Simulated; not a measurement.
# Al3Ni2 (P-3m1): relaxation for a chemical potential

A reference phase for chemical potentials: Al3Ni2 (P-3m1).

Main program and level: unnamed code; plane-wave PAW DFT, r2SCAN; relaxation of a reference phase for chemical potentials; PAW set soft_1.

### Step 1. Set-up

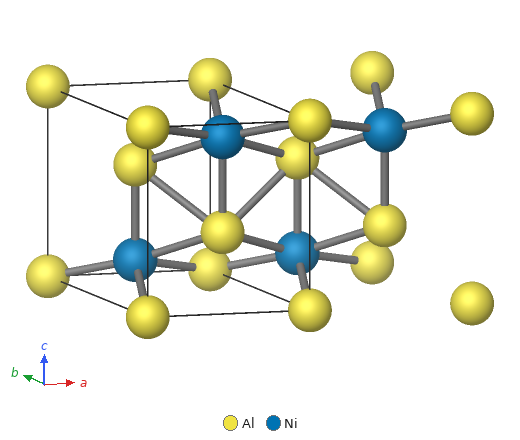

The starting structure, seen from a free direction (aluminium yellow, nickel blue). 2×1×1 cells are drawn. Bonds to atoms that aren't drawn are left out. Some periodic images of atoms are drawn too.

### Step 2. Reference phase

Lattice and positions are set free, within the symmetry that the program keeps.

The input, r2scan/input.yaml:

```yaml
crystal:
  lattice:
    - [3.9941957, 0.0, 0.0]
    - [-1.9970979, 3.459075, 0.0]
    - [0.0, 0.0, 4.880862]
  atoms:
    - { symbol: Al, position: [0.0, 0.0, 0.0] }
    - { symbol: Al, position: [0.33333333, 0.66666667, 0.648083] }
    - { symbol: Al, position: [0.66666667, 0.33333333, 0.351917] }
    - { symbol: Ni, position: [0.33333333, 0.66666667, 0.146572] }
    - { symbol: Ni, position: [0.66666667, 0.33333333, 0.853428] }
basis:
  ecutwfc: 500
  xc_grid: 2
hamiltonian:
  xc: r2scan
  pseudopotentials: { kind: paw, paw: { folder: soft_1 } }
kpoints:
  mp_grid: { grid: [11, 11, 8] }
scf:
  occupations: { method: fermi_dirac, width: 0.05 }
  max_iter: 150
output:
  forces: true
  stress: true
relax:
  f_tol: 0.01
  max_steps: 60
  cell: {}
checkpoint:
  write: "../r2scan.run"
  compress: false
  write_wavefunctions: false
  write_every: 100000
```

Launch:

```bash
$ dft run input.yaml --threads 4 --pin off --max-ram 6594MiB --backend cpu --events-out ev --progress --plain --runs-dir out
```

Numbers of over 12 decimals in the logs are rounded to 6 here.

Output:

```text
[... repeated set-up lines and file paths are left out, and long positions are rounded to six places ...]
Engine: dft, x86_64-unknown-linux-gnu
Pseudopotentials: kind: paw
Pseudopotential: Al, paw, valence charge 3, recommended cutoff 500 eV (meta_gga), soft_1/Al.paw
Pseudopotential: Ni, paw, valence charge 18, recommended cutoff 500 eV (meta_gga), soft_1/Ni.paw
Functional definition: r2SCAN
  parameter k0 = 0.174
  parameter k1 = 0.065
  parameter a1 = 4.9479
  exchange = r2scan_x(k0 = k0, k1 = k1, a1 = a1)
  correlation = r2scan_c
Crystal: 5 atoms, lattice volume = 67.435 Å³
Basis set: ecut = 500 eV, 1751 PW (Γ), exchange–correlation on 60×60×72 points (8 copies of the dense FFT grid, shifted against one another)
Bands: 28, of which v1, the nominal top of the filled ones, is band 23 counted from 1 (22 counted from 0)
Symmetry: 12 space group operations
Space group: P-3m1 (ITA 164), of the structure as read, at distance tolerance 4.1e-5 Å
k-points: 110 of 968
Non-local potential: Al, projectors of the file, l = 0: 2, l = 1: 2, l = 2: 1
Non-local potential: Ni, projectors of the file, l = 0: 3, l = 1: 2, l = 2: 3, l = 3: 1
PAW form: soft (Blöchl's): semilocal exchange-correlation on the pseudo side does not see the compensation charge
PAW frozen core: Al, regenerated for the run's functional (the file was generated under x = pbe(κ = 0.804, μ = 0.219515), c = pbe(β = 0.066725))
PAW frozen core: Ni, regenerated for the run's functional (the file was generated under x = pbe(κ = 0.804, μ = 0.219515), c = pbe(β = 0.066725))
PAW one-centre angular grid: Al, 302 points (default); XC on 160 Gauss nodes
PAW one-centre angular grid: Ni, 590 points (default); XC on 160 Gauss nodes
Initial density: superposition of atomic densities (chi_scale 0.1, normalization cell, long waves kept (reshape's long-wave potential 0.01 eV rms))
Initial wavefunctions: pseudopotential atomic-orbital guess
Functional: x = r2scan, c = r2scan; τ floored in thin density (d = 2e-4 eV/Å³)
SCF iter   1: F=—  HF=-13316.425277 eV  |F-HF|=—  |Δ(HF+E_count)|=         —  Δρ=1.13e-1  dr2=9.79e0  dr2_τ=2.44e-1  ethr=3.10e-3  ⟨swp⟩=6.6  Hψ=14558  notcnv=0
preconditioner: auto → Kerker (q_TF=auto, 2.550 Å⁻¹)  [metal: Δε(μ)=0.017 eV  Ē_g=7.855 eV  σ=0.050 eV  W_gap=0.09  n_scr=20 (ndim 8)  ℏωp=24.4 eV  f_vac=0.000  D(μ)=1.00/eV (n_scr^D=2)]
SCF iter   2: F=—  HF=-13316.192007 eV  |F-HF|=—  |Δ(HF+E_count)|=   2.33e-1  Δρ=1.33e-1  dr2=6.17e0  dr2_τ=2.53e-2  ethr=3.10e-3  ⟨swp⟩=3.2  Hψ=7458  notcnv=0  defer=106
SCF iter   3: F=—  HF=-13315.321902 eV  |F-HF|=—  |Δ(HF+E_count)|=   8.70e-1  Δρ=3.02e-2  dr2=1.46e0  dr2_τ=1.25e-2  ethr=3.10e-3  ⟨swp⟩=3.0  Hψ=7139  notcnv=0  defer=94
SCF iter   4: F=—  HF=-13315.051686 eV  |F-HF|=—  |Δ(HF+E_count)|=   2.70e-1  Δρ=3.33e-2  dr2=4.28e-1  dr2_τ=2.56e-3  ethr=3.10e-3  ⟨swp⟩=2.0  Hψ=4472  notcnv=0  defer=99
SCF iter   5: F=—  HF=-13315.044811 eV  |F-HF|=—  |Δ(HF+E_count)|=   6.88e-3  Δρ=4.37e-3  dr2=3.23e-2  dr2_τ=1.06e-3  ethr=9.51e-4  ⟨swp⟩=2.7  Hψ=4670  notcnv=0  defer=99
SCF iter   6: F=—  HF=-13315.034642 eV  |F-HF|=—  |Δ(HF+E_count)|=   1.02e-2  Δρ=7.96e-3  dr2=3.68e-2  dr2_τ=9.75e-5  ethr=7.18e-5  ⟨swp⟩=2.5  Hψ=5823  notcnv=0  defer=96
SCF iter   7: F=—  HF=-13315.031987 eV  |F-HF|=—  |Δ(HF+E_count)|=   2.65e-3  Δρ=9.43e-4  dr2=6.62e-4  dr2_τ=5.30e-6  ethr=7.18e-5  ⟨swp⟩=2.7  Hψ=4764  notcnv=0  defer=96
SCF iter   8: F=—  HF=-13315.031956 eV  |F-HF|=—  |Δ(HF+E_count)|=   3.09e-5  Δρ=2.30e-4  dr2=3.94e-5  dr2_τ=3.38e-7  ethr=1.47e-6  ⟨swp⟩=2.0  Hψ=4533  notcnv=0  defer=96
SCF iter   9: F=—  HF=-13315.031941 eV  |F-HF|=—  |Δ(HF+E_count)|=   1.48e-5  Δρ=1.42e-4  dr2=1.06e-5  dr2_τ=5.98e-8  ethr=8.76e-8  ⟨swp⟩=1.2  Hψ=3190  notcnv=0  defer=96
SCF iter  10: F=-13315.031940 eV  HF=-13315.031940 eV  |F-HF|=6.55e-9  |Δ(HF+E_count)|=   1.17e-6  Δρ=1.32e-5  dr2=7.25e-8  dr2_τ=1.67e-9  ethr=2.22e-10  ⟨swp⟩=4.0  Hψ=14269  notcnv=0
SCF 1 converged in 10 iterations: F = -13315.031940 eV  dr2 = 7.25e-8
  greatest PAW one-centre occupation: 1.001 electrons in one spin orbital (limit 2), on the Ni atom at site 4 (counted from 0), in its partial waves of l = 0
relax step   1: F+E_penalty+E_count = -13315.03193974 eV  Δ(F+E_penalty+E_count) = +0.000e0 eV  max|allowed force component| = 3.526e-2 eV/Å  Δτ_max = 0.0000 Å  P = +0.297 GPa  Ω = 67.435 Å³  (10 SCF iters, dr2 threshold 1.00e-7 eV, accepted)
[... the SCF cycles and remarks between the steps are left out from here to the last step ...]
relax step   2: F+E_penalty+E_count = -13315.03332916 eV  Δ(F+E_penalty+E_count) = -1.389e-3 eV  max|allowed force component| = 1.908e-2 eV/Å  Δτ_max = 0.0016 Å  P = +0.097 GPa  Ω = 67.541 Å³  energy of the carried Pulay correction = -3.571e-5 eV  (5 SCF iters, dr2 threshold 5.00e-7 eV, accepted)
relax step   3: F+E_penalty+E_count = -13315.03362929 eV  Δ(F+E_penalty+E_count) = -3.001e-4 eV  max|allowed force component| = 3.281e-3 eV/Å  Δτ_max = 0.0015 Å  P = -0.008 GPa  Ω = 67.602 Å³  energy of the carried Pulay correction = -5.592e-5 eV  (6 SCF iters, dr2 threshold 3.27e-7 eV, accepted)
Initial wavefunctions: pseudopotential atomic-orbital guess (no wavefunctions were taken with the density)
iter 1 solved again at ethr=5.19e-7 eV; its pass at ethr=3.10e-3 eV (dr2=2.34e-4 eV) is discarded
SCF iter   1: F=—  HF=-13315.033694 eV  |F-HF|=—  |Δ(HF+E_count)|=         —  Δρ=3.69e-5  dr2=1.36e-7  dr2_τ=3.48e-8  ethr=5.19e-7  ⟨swp⟩=3.0  Hψ=22102  notcnv=0
eigensolver tolerance schedule: the retry pair's looser diagonalisation over-reported the residual by 1716.49 of it (diagonalisation noise at 0.40 of the residual, at the tolerance the schedule requests for it); [...]
SCF iter   2: F=—  HF=-13315.033687 eV  |F-HF|=—  |Δ(HF+E_count)|=   6.99e-6  Δρ=1.70e-5  dr2=1.96e-8  dr2_τ=3.22e-8  ethr=3.02e-10  ⟨swp⟩=2.5  Hψ=5746  notcnv=0
SCF iter   3: F=—  HF=-13315.033688 eV  |F-HF|=—  |Δ(HF+E_count)|=   9.99e-7  Δρ=1.80e-5  dr2=1.24e-7  dr2_τ=6.62e-9  ethr=4.35e-11  ⟨swp⟩=2.0  Hψ=5544  notcnv=0  recentre
SCF iter   4: F=—  HF=-13315.033688 eV  |F-HF|=—  |Δ(HF+E_count)|=   2.31e-7  Δρ=2.50e-6  dr2=3.35e-9  dr2_τ=1.12e-10  ethr=4.35e-11  ⟨swp⟩=2.5  Hψ=5145  notcnv=0
SCF iter   5: F=—  HF=-13315.033688 eV  |F-HF|=—  |Δ(HF+E_count)|=   3.26e-9  Δρ=2.04e-6  dr2=2.10e-9  dr2_τ=4.62e-11  ethr=7.45e-12  ⟨swp⟩=2.0  Hψ=5548  notcnv=0
SCF iter   6: F=—  HF=-13315.033688 eV  |F-HF|=—  |Δ(HF+E_count)|=   1.10e-9  Δρ=1.28e-6  dr2=8.36e-10  dr2_τ=2.18e-12  ethr=4.66e-12  ⟨swp⟩=2.0  Hψ=4447  notcnv=0
SCF iter   7: F=—  HF=-13315.033688 eV  |F-HF|=—  |Δ(HF+E_count)|=  3.09e-11  Δρ=8.85e-7  dr2=4.14e-10  dr2_τ=4.05e-12  ethr=1.86e-12  ⟨swp⟩=1.0  Hψ=3080  notcnv=0
SCF iter   8: F=-13315.033688 eV  HF=-13315.033688 eV  |F-HF|=1.82e-12  |Δ(HF+E_count)|=  1.27e-11  Δρ=1.00e-7  dr2=1.05e-11  dr2_τ=1.53e-13  ethr=1.00e-12  ⟨swp⟩=3.5  Hψ=11622  notcnv=0
SCF 4 converged in 8 iterations: F = -13315.033688 eV  dr2 = 1.05e-11
relax step   4: F+E_penalty+E_count = -13315.03368776 eV  Δ(F+E_penalty+E_count) = -5.847e-5 eV  max|allowed force component| = 3.191e-3 eV/Å  Δτ_max = 0.0000 Å  P = -0.008 GPa  Ω = 67.602 Å³  stress off target by 8.68e-3 GPa  SCF on the basis re-selected at this cell (its energy is not comparable with the rows above)  (8 SCF iters)
basis re-selected at this cell: Δ(F+E_penalty+E_count) = -5.847e-5 eV, ΔP = +0.000 GPa vs the last step (what re-selecting the basis moved, of the pressure what is left beyond the Pulay correction that the steps carried, after the strain that the cell walked [...]
SCF converged after 8 iterations
Free energy (F): -13315.033688 eV
Harris-Foulkes:  -13315.033688 eV  (|F-HF|=1.82e-12)
Internal energy: -13315.024269 eV  (E = F + TS)
E sigma→0 (E₀):  -13315.028978 eV
Entropy (-TS):   -0.009419 eV (-1.884 meV/atom)
Fermi energy:    11.153601 eV
--- Per-component energies (eV) ---
  E_band       = -813.562904
  E_kinetic    = 758.971386
  E_local      = -8856.778176  (includes V_loc(G=0)·N_el)
  E_nonlocal   = -203.016573
  E_hartree    = 4577.434598
  E_xc         = -327.061246
  E_vxc        = -422.612494  (∫ρ·V_xc dr)
  E_paw        = -4764.576939  (= ΣΔE_a)
  E_vpaw       = -1271.593147  (= ΣTr[D̂ρ^β])
  E_aug_tail   = 0.000988  (compensation charges beyond the density's cutoff)
  E_vtau       = 26.596280  (kinetic-family band-sum trace: ∫τ·v_τ [+ j·A + Jᵃ·Aᵃ] dr)
  E_ewald      = -4499.217847
  E_core_change = -0.780459  (= ΣΔE_core)
  E_smearing   = -0.009419  (= −TS)
  E_closure    = 0.000000  (closes the sum)
  Σ components = -13315.033688   (vs F -13315.033688, Δ=0.00e0)
--- Forces (eV/Å), atoms counted from 1 ---
  atom   1  Al     0.00000000    -0.00000000     0.00000000
  atom   2  Al    -0.00000000    -0.00000000    -0.00061700
  atom   3  Al     0.00000000     0.00000000     0.00061700
  atom   4  Ni    -0.00000000     0.00000000    -0.00319145
  atom   5  Ni     0.00000000    -0.00000000     0.00319145
  max |Σ_I F_I| component: 1.39e-17 eV/Å
--- Stress (GPa, compression-positive) ---
       -0.008685      -0.000000       0.000000
       -0.000000      -0.008685      -0.000000
        0.000000      -0.000000      -0.005622
  P = ⅓ Tr σ = -0.0077 GPa (-0.077 kbar)
--- Relaxed structure (3 steps of the walk, 3 accepted, 1 SCFs on fresh bases) ---
  F+E_penalty+E_count = -13315.03368776 eV   max|allowed force component| = 3.191e-3 eV/Å   (the final SCF, on the basis selected at the relaxed cell)
  cell:  # Å, volume = 67.6015 Å³
    - [4.006179, 2.895411893499945e-8, 1.4324131605371745e-19]
    - [-2.003089, 3.469453, 0]
    - [1.7503926743796802e-19, 0, 4.863684]
  atoms:
    - { symbol: Al, position: [0, 0, 0.0] }
    - { symbol: Al, position: [0.333333, 0.666667, 0.648401] }
    - { symbol: Al, position: [0.666667, 0.333333, 0.351599] }
    - { symbol: Ni, position: [0.333333, 0.666667, 0.146166] }
    - { symbol: Ni, position: [0.666667, 0.333333, 0.853834] }
```

Wall time 21 s (4 threads of Intel Xeon Platinum 8375C at 2.90GHz (Ice Lake), shared host); peak memory 0.77 GiB; 79 s of CPU time.

This run has no spin polarisation, although Ni can carry a moment.

Step by step:

```
step  energy less that of the first step (eV)  largest force component (eV/Å)  pressure (GPa)  volume (Å³)
   1                                   0.0000                          0.0353            0.30        67.44
   2                                  -0.0014                          0.0191            0.10        67.54
   3                                  -0.0017                          0.0033           -0.01        67.60
  4*                                  -0.0017                          0.0032           -0.01        67.60
```

Relaxation steps marked * repeat the geometry before them on a plane-wave basis chosen anew for their cell, so energy and pressure can jump there.

The run keeps the 12 symmetry operations that it works with, so distortions that break them were not tested.

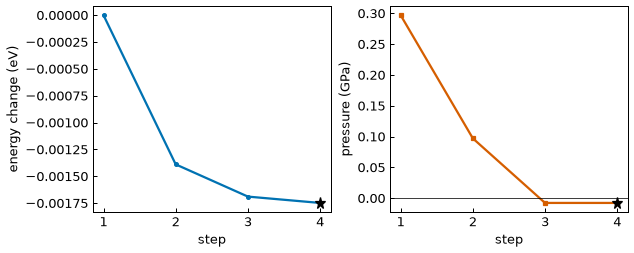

Energy and pressure along the relaxation. Stars mark steps on a basis chosen anew.

```
conventional cell, symmetrised  before  after  change
                         a (Å)   3.994  4.006  +0.3 %
                         b (Å)   3.994  4.006  +0.3 %
                         c (Å)   4.881  4.864  -0.4 %
              volume (Å³/atom)   13.49  13.52  +0.2 %
```

The relaxed structure:

```xyz
5
Lattice="4.0062 0.0000 0.0000 -2.0031 3.4695 0.0000 0.0000 0.0000 4.8637" Properties=species:S:1:pos:R:3 pbc="T T T"
Al    0.0000    0.0000    0.0000
Al    0.0000    2.3130    3.1536
Al    2.0031    1.1565    1.7101
Ni    0.0000    2.3130    0.7109
Ni    2.0031    1.1565    4.1528
```

Numbers from this step:

```yaml
energy_per_atom_on_the_program_s_zero: -2663.0058 eV
```

The relaxation ends with a largest force component of 0.0032 eV/Å and a pressure of -0.01 GPa.

### Step 3. What came out

```yaml
formation_energy_from_al_fcc_and_ni_fcc: -0.638 eV/atom
volume_per_atom_start_and_end: 13.49 and 13.52 Å³
cell_vectors_at_the_end_lengths: 4.006, 4.006, 4.864 Å
```

What this shows: The cell grew by 0.2 % in volume. The energy per atom is on the program's own zero and has a meaning only in differences between runs alike.

[Logs are printed without paths, hosts, clocks, repeated set-up lines and the standing remarks that a program may print on its own settings, such as how far it seeks lower states.]

[Elemental Th, Pa, Ac and Ra were run at their measured lattice, without relaxation.]

[Hosts, paths, dates, database ids (printed as entryN), source tags and the programs' standing remarks are cut or masked in the printed files.]
